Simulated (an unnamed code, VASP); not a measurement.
# Cross-check of K2Te between VASP and the unnamed code

Aim: how closely do two programs agree when they are given the same cell, functional and k mesh?

Main program and level: unnamed code; plane waves, with VASP 6.6.1 beside it; elastic constants at LDA.

## (1) Starting point

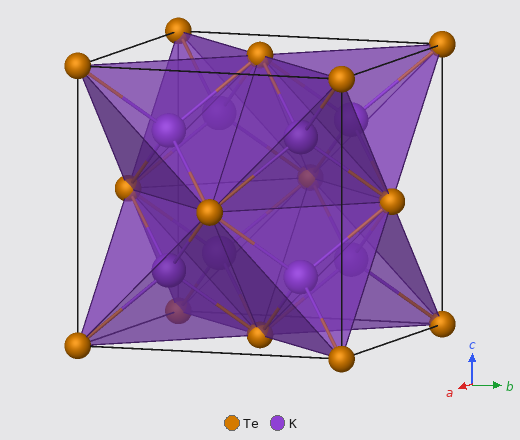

The starting structure, seen slightly off an axis (tellurium orange, potassium purple). This picture shows the conventional cell, with its axes. Some periodic images of atoms are drawn too.

Coordinates:

```xyz
3
Lattice="0.0000 3.9672 3.9672 3.9672 0.0000 3.9672 3.9672 3.9672 0.0000" Properties=species:S:1:pos:R:3 pbc="T T T"
Te    0.0000    0.0000    0.0000
K     5.9508    5.9508    5.9508
K     1.9836    1.9836    1.9836
```

## (2) VASP: elastic constants, LDA

Elastic constants are differences of stresses under small strains, so they test the stress and the mesh.

Lines of VASP's logs that name or quote its potential files are left out.

INCAR

```
SYSTEM = K2Te
PREC = Accurate
ENCUT = 700
EDIFF = 1E-08
NELM = 100
ISMEAR = 0
SIGMA = 0.03
LREAL = .FALSE.
ALGO = Normal
GGA = CA
NBANDS = 18
LORBIT = 11
LWAVE = .FALSE.
LCHARG = .FALSE.
KPAR = 4
IBRION = 6
NFREE = 2
POTIM = 0.015
ISIF = 3
NSW = 1
```

POSCAR

```
K2Te
1.0
    0.0000000000      3.9671937706      3.9671937706
    3.9671937706      0.0000000000      3.9671937706
    3.9671937706      3.9671937706      0.0000000000
Te K
1 2
Direct
    0.0000000000      0.0000000000      0.0000000000
    0.7500000000      0.7500000000      0.7500000000
    0.2500000000      0.2500000000      0.2500000000
```

KPOINTS

```
Automatic mesh
0
Gamma
6 6 6
0 0 0
```

The projector-augmented-wave data sets are Te and K_sv (LDA family, release 64).

Started as:

```bash
$ mpirun -np 4 vasp_std
```

Numbers of over 12 decimals in the logs are rounded to 6 here.

What it wrote:

```text
[banner, memory and clock lines left out]
running    4 mpi-ranks, on    1 nodes
 distrk:  each k-point on    1 cores,    4 groups
 distr:  one band on    1 cores,    1 groups

 POSCAR found type information on POSCAR TeK
 POSCAR found :  2 types and       3 ions
 LDA part: xc-table for (Slater(with rela. corr.)+CA(PZ))
 , standard interpolation
 POSCAR, INCAR and KPOINTS ok, starting setup
 FFT: planning ... GRIDC
 FFT: planning ... GRID_SOFT
 FFT: planning ... GRID
 WAVECAR not read
 entering main loop
       N       E                     dE             d eps       ncg     rms          rms(c)
DAV:   1     0.184933903318E+03    0.18493E+03   -0.11759E+04   576   0.139E+03
DAV:   2     0.673474576354E+01   -0.17820E+03   -0.17366E+03   618   0.368E+02
DAV:   3    -0.891308990654E+01   -0.15648E+02   -0.15597E+02   940   0.810E+01
DAV:   4    -0.988754306117E+01   -0.97445E+00   -0.97323E+00   928   0.154E+01
DAV:   5    -0.991395129372E+01   -0.26408E-01   -0.26407E-01   884   0.219E+00    0.545E+00
DAV:   6    -0.935554189958E+01    0.55841E+00   -0.11535E+00   634   0.339E+00    0.425E+00
DAV:   7    -0.925410996444E+01    0.10143E+00   -0.70038E-01   760   0.240E+00    0.220E+00
DAV:   8    -0.925869993332E+01   -0.45900E-02   -0.11482E-01   664   0.159E+00    0.494E-01
DAV:   9    -0.925575781093E+01    0.29421E-02   -0.17429E-02   734   0.483E-01    0.166E-01
DAV:  10    -0.925644680855E+01   -0.68900E-03   -0.13389E-03   736   0.150E-01    0.527E-02
DAV:  11    -0.925653582794E+01   -0.89019E-04   -0.44743E-04   718   0.776E-02    0.397E-02
DAV:  12    -0.925654215901E+01   -0.63311E-05   -0.32346E-05   908   0.229E-02    0.181E-02
DAV:  13    -0.925654752434E+01   -0.53653E-05   -0.48550E-06   664   0.871E-03    0.283E-03
DAV:  14    -0.925654757241E+01   -0.48076E-07   -0.14706E-07   896   0.306E-03    0.145E-03
DAV:  15    -0.925654758354E+01   -0.11123E-07   -0.12121E-08   620   0.647E-04    0.699E-04
DAV:  16    -0.925654758381E+01   -0.27558E-09   -0.11095E-09   502   0.280E-04
   1 F= -.92565476E+01 E0= -.92565476E+01  d E =-.112151E-10
[... from here on, the cycles between the ionic steps are left out ...]
   2 F= -.92544423E+01 E0= -.92544423E+01  d E =-.534210E-21
   3 F= -.92539279E+01 E0= -.92539279E+01  d E =-.561994E-18
   9 F= -.92555190E+01 E0= -.92555190E+01  d E =-.577213E-25
  10 F= -.92555189E+01 E0= -.92555189E+01  d E =-.729641E-25
  11 F= -.92555190E+01 E0= -.92555190E+01  d E =-.346361E-25
  12 F= -.92555190E+01 E0= -.92555190E+01  d E =-.372272E-25
  13 F= -.92555190E+01 E0= -.92555190E+01  d E =-.248211E-25
  14 F= -.92562826E+01 E0= -.92562826E+01  d E =-.156982E-24
  15 F= -.92562826E+01 E0= -.92562826E+01  d E =-.158074E-24
  16 F= -.92563694E+01 E0= -.92563694E+01  d E =-.422350E-27
 Finite differences progress:
  Degree of freedom:   8/  8
  Displacement:        1/  2
  Total:              15/ 16
 bond charge predicted
       N       E                     dE             d eps       ncg     rms          rms(c)
DAV:   1    -0.925412150002E+01    0.22479E-02   -0.14414E+00  1686   0.732E+00    0.161E-01
DAV:   2    -0.925630055570E+01   -0.21791E-02   -0.23810E-02  1840   0.115E+00    0.704E-02
DAV:   3    -0.925637292330E+01   -0.72368E-04   -0.93872E-04  2834   0.156E-01    0.470E-02
DAV:   4    -0.925636869749E+01    0.42258E-05   -0.25273E-05  2202   0.450E-02    0.187E-02
DAV:   5    -0.925636962725E+01   -0.92976E-06   -0.64807E-06  2282   0.192E-02    0.514E-03
DAV:   6    -0.925636936673E+01    0.26052E-06   -0.14951E-06  2168   0.110E-02    0.173E-03
DAV:   7    -0.925636936805E+01   -0.13254E-08   -0.15375E-07  2344   0.326E-03    0.794E-04
DAV:   8    -0.925636937017E+01   -0.21159E-08   -0.86135E-09  1530   0.707E-04
  17 F= -.92563694E+01 E0= -.92563694E+01  d E =-.419846E-27
 Finite differences progress:
  Degree of freedom:   8/  8
  Displacement:        2/  2
  Total:              16/ 16
```

Hardware: 4 MPI ranks of Intel Xeon Platinum 8259CL at 2.50GHz (Skylake/Cascade Lake), shared host.

From OUTCAR (step 2):

```text
ion  position               nearest neighbor table
   1  0.000  0.000  0.000-   2 3.44   2 3.44   2 3.44   2 3.44   3 3.44   3 3.44   3 3.44   3 3.44

  LATTYP: Found a face centered cubic cell.
 ALAT       =     7.9343875412

 Subroutine GETGRP returns: Found 48 space group operations
 (whereof 48 operations were pure point group operations)

The static configuration has the point symmetry O_h .

 Found     16 irreducible k-points:

   k-points           NKPTS =     16   k-points in BZ     NKDIM =     16   number of bands    NBANDS=     18

   dimension x,y,z NGX =    48 NGY =   48 NGZ =   48
   dimension x,y,z NGXF=    96 NGYF=   96 NGZF=   96

   ENCUT  =  700.0 eV  51.45 Ry    7.17 a.u.  12.10 12.10 12.10*2*pi/ulx,y,z

   NELECT =      24.0000    total number of electrons

 k-points in reciprocal lattice and weights: Automatic mesh
   0.00000000  0.00000000  0.00000000       0.005
   0.16666667  0.00000000  0.00000000       0.037
   0.33333333  0.00000000  0.00000000       0.037
   0.50000000  0.00000000  0.00000000       0.019
   0.16666667  0.16666667  0.00000000       0.028
   0.33333333  0.16666667  0.00000000       0.111
   0.50000000  0.16666667  0.00000000       0.111
  -0.33333333  0.16666667  0.00000000       0.111
  -0.16666667  0.16666667  0.00000000       0.056
[...]
-0.33333333  0.33333333  0.16666667       0.111
  -0.33333333  0.50000000  0.16666667       0.056

 average (electrostatic) potential at core
       1 -92.6932       2 -36.0361       3 -36.0361

 E-fermi :   0.1258

 k-point     1 :       0.0000    0.0000    0.0000
  band No.  band energies     occupation
    ...
      8     -12.7663      2.00000
      9      -8.7449      2.00000
     10      -0.2025      2.00000
     11      -0.1999      2.00000
     12      -0.1973      2.00000
     13       2.0506      0.00000
     14       4.7528      0.00000
     15       4.7529      0.00000
     16       6.5922      0.00000
     17       6.6007      0.00000
    ...

 k-point     2 :       0.1667    0.0000    0.0000
  band No.  band energies     occupation
    ...
      8     -12.7772      2.00000
      9      -8.6982      2.00000
     10      -0.4682      2.00000
     11      -0.1792      2.00000
     12      -0.1767      2.00000
     13       2.6339      0.00000
     14       4.7466      0.00000
     15       4.7496      0.00000
     16       6.2018      0.00000
     17       6.3561      0.00000
    ...

 k-point     3 :       0.3333    0.0000    0.0000
  band No.  band energies     occupation
    ...
      8     -12.8059      2.00000
      9      -8.6065      2.00000
     10      -0.7977      2.00000
     11      -0.1332      2.00000
     12      -0.1327      2.00000
     13       3.5503      0.00000
     14       4.7934      0.00000
     15       4.8016      0.00000
     16       5.1484      0.00000
     17       6.3998      0.00000
    ...

  Total        0.0155478      0.0157870      0.0157870      0.0000000     -0.0278562      0.0000000
  in kB        0.1994796      0.2025484      0.2025484      0.0000000     -0.3573979      0.0000000
  external PRESSURE =       0.2015255 kB  Pullay stress =       0.0000000 kB

  energy-cutoff  :      700.00
  volume of cell :      124.88
      direct lattice vectors                 reciprocal lattice vectors
     0.000000000  3.967193771  3.967193771    -0.126033672  0.126033672  0.126033672
     3.967193771  0.000000000  3.967193771     0.126033672 -0.126033672  0.126033672
     3.967193771  3.967193771  0.000000000     0.126033672  0.126033672 -0.126033672

 POSITION                                       TOTAL-FORCE (eV/Angst)
 -----------------------------------------------------------------------------------
      0.00000      0.00000      0.00000        -0.017630     -0.000000     -0.000000
      5.93579      5.95079      5.95079         0.023698      0.000000      0.000000
      1.98360      1.98360      1.98360        -0.006068      0.000000      0.000000
 -----------------------------------------------------------------------------------
    total drift:                                0.000020      0.000000      0.000000

  FREE ENERGIE OF THE ION-ELECTRON SYSTEM (eV)
  ---------------------------------------------------
  free  energy   TOTEN  =        -9.2563693702 eV

  energy  without entropy=       -9.2563693702  energy(sigma->0) =       -9.25636937

  SYMMETRIZED ELASTIC MODULI (kBar)
 Direction    XX          YY          ZZ          XY          YZ          ZX
 --------------------------------------------------------------------------------
 XX         269.3256    118.6144    118.6144      0.0000      0.0000     -0.0000
 YY         118.6144    269.3256    118.6144     -0.0000     -0.0000     -0.0000
 ZZ         118.6144    118.6144    269.3256     -0.0000      0.0000     -0.0000
 XY           0.0000     -0.0000     -0.0000    117.7599      0.0000      0.0000
 YZ           0.0000     -0.0000      0.0000      0.0000    117.7599     -0.0000
 ZX          -0.0000     -0.0000     -0.0000      0.0000     -0.0000    117.7599
 --------------------------------------------------------------------------------

 Eigenvectors and eigenvalues of the dynamical matrix
 ----------------------------------------------------

   1 f  =    3.526947 THz    22.160464 2PiTHz  117.646301 cm-1    14.586276 meV
             X         Y         Z           dx          dy          dz
      0.000000  0.000000  0.000000    -0.000000   -0.000000   -0.000000
      5.950791  5.950791  5.950791    -0.337074   -0.613302    0.101200
      1.983597  1.983597  1.983597     0.337074    0.613302   -0.101200

   2 f  =    3.526947 THz    22.160464 2PiTHz  117.646301 cm-1    14.586276 meV
             X         Y         Z           dx          dy          dz
      0.000000  0.000000  0.000000    -0.000000    0.000000   -0.000000
      5.950791  5.950791  5.950791    -0.587252    0.351938    0.176847
      1.983597  1.983597  1.983597     0.587252   -0.351938   -0.176847

   3 f  =    3.526947 THz    22.160464 2PiTHz  117.646301 cm-1    14.586276 meV
             X         Y         Z           dx          dy          dz
      0.000000  0.000000  0.000000     0.000000   -0.000000    0.000000
      5.950791  5.950791  5.950791     0.203755   -0.000255    0.677114
      1.983597  1.983597  1.983597    -0.203755    0.000255   -0.677114

   4 f  =    3.443842 THz    21.638300 2PiTHz  114.874220 cm-1    14.242582 meV
             X         Y         Z           dx          dy          dz
      0.000000  0.000000  0.000000    -0.002524    0.616357    0.000268
      5.950791  5.950791  5.950791     0.002280   -0.556816   -0.000242
      1.983597  1.983597  1.983597     0.002280   -0.556816   -0.000242

   5 f  =    3.443842 THz    21.638300 2PiTHz  114.874220 cm-1    14.242582 meV
             X         Y         Z           dx          dy          dz
      0.000000  0.000000  0.000000    -0.554427   -0.002153   -0.269273
      5.950791  5.950791  5.950791     0.500869    0.001945    0.243261
      1.983597  1.983597  1.983597     0.500869    0.001945    0.243261

   6 f  =    3.443842 THz    21.638300 2PiTHz  114.874220 cm-1    14.242582 meV
             X         Y         Z           dx          dy          dz
      0.000000  0.000000  0.000000    -0.269270   -0.001344    0.554431
      5.950791  5.950791  5.950791     0.243258    0.001214   -0.500872
      1.983597  1.983597  1.983597     0.243258    0.001214   -0.500872

   7 f/i=    0.000237 THz     0.001487 2PiTHz    0.007895 cm-1     0.000979 meV
             X         Y         Z           dx          dy          dz
      0.000000  0.000000  0.000000     0.781262    0.098611    0.002105
      5.950791  5.950791  5.950791     0.432401    0.054578    0.001165
      1.983597  1.983597  1.983597     0.432401    0.054578    0.001165

   8 f/i=    0.000237 THz     0.001487 2PiTHz    0.007895 cm-1     0.000979 meV
             X         Y         Z           dx          dy          dz
      0.000000  0.000000  0.000000     0.007831   -0.045262   -0.786122
      5.950791  5.950791  5.950791     0.004334   -0.025051   -0.435091
      1.983597  1.983597  1.983597     0.004334   -0.025051   -0.435091

   9 f/i=    0.000237 THz     0.001487 2PiTHz    0.007895 cm-1     0.000979 meV
             X         Y         Z           dx          dy          dz
      0.000000  0.000000  0.000000    -0.098322    0.779952   -0.045886
      5.950791  5.950791  5.950791    -0.054418    0.431677   -0.025396
      1.983597  1.983597  1.983597    -0.054418    0.431677   -0.025396

 ELASTIC MODULI CONTR FROM IONIC RELAXATION (kBar)
 Direction    XX          YY          ZZ          XY          YZ          ZX
 --------------------------------------------------------------------------------
 XX          -0.0000     -0.0000     -0.0000     -0.0000     -0.0000      0.0000
 YY          -0.0000     -0.0000     -0.0000     -0.0000     -0.0000      0.0000
 ZZ          -0.0000     -0.0000     -0.0000      0.0000     -0.0000      0.0000
 XY          -0.0000     -0.0000      0.0000    -44.3788     -0.0000     -0.0000
 YZ          -0.0000     -0.0000     -0.0000     -0.0000    -44.3788      0.0000
 ZX           0.0000      0.0000      0.0000     -0.0000      0.0000    -44.3788
 --------------------------------------------------------------------------------

 TOTAL ELASTIC MODULI (kBar)
 Direction    XX          YY          ZZ          XY          YZ          ZX
 --------------------------------------------------------------------------------
 XX         269.3256    118.6144    118.6144      0.0000      0.0000      0.0000
 YY         118.6144    269.3256    118.6144     -0.0000     -0.0000     -0.0000
 ZZ         118.6144    118.6144    269.3256     -0.0000     -0.0000      0.0000
 XY           0.0000     -0.0000     -0.0000     73.3811     -0.0000     -0.0000
 YZ           0.0000     -0.0000     -0.0000     -0.0000     73.3811      0.0000
 ZX           0.0000     -0.0000      0.0000     -0.0000      0.0000     73.3811
 --------------------------------------------------------------------------------

 total charge
# of ion       s       p       d       tot
------------------------------------------
    1        1.344   2.122   0.001   3.466
    2        1.967   5.561   0.034   7.561
    3        1.967   5.561   0.034   7.561
--------------------------------------------------
tot          5.277  13.243   0.069  18.589

[... 3 further parts left out ...]
```

CONTCAR:

```
K2Te
   1.00000000000000
     0.0000000000000000    3.9671937705999998    3.9671937705999998
     3.9671937705999998    0.0000000000000000    3.9671937705999998
     3.9671937705999998    3.9671937705999998    0.0000000000000000
  Te              K
     1     2
Direct
     0.0000000000000000    0.0000000000000000    0.0000000000000000
     0.7518905050858823    0.7481094949141177    0.7481094949141176
     0.2500000000000000    0.2500000000000000    0.2500000000000000
```

(Continued in part 2 of 2.)

[Lines on the potential files, build, host, timing and source positions are cut from VASP's logs without a mark.]

[Logs are printed without paths, hosts, clocks, repeated set-up lines and the standing remarks that a program may print on its own settings, such as how far it seeks lower states.]

[Hosts, paths, dates, database ids (printed as entryN), source tags and the programs' standing remarks are cut or masked in the printed files.]
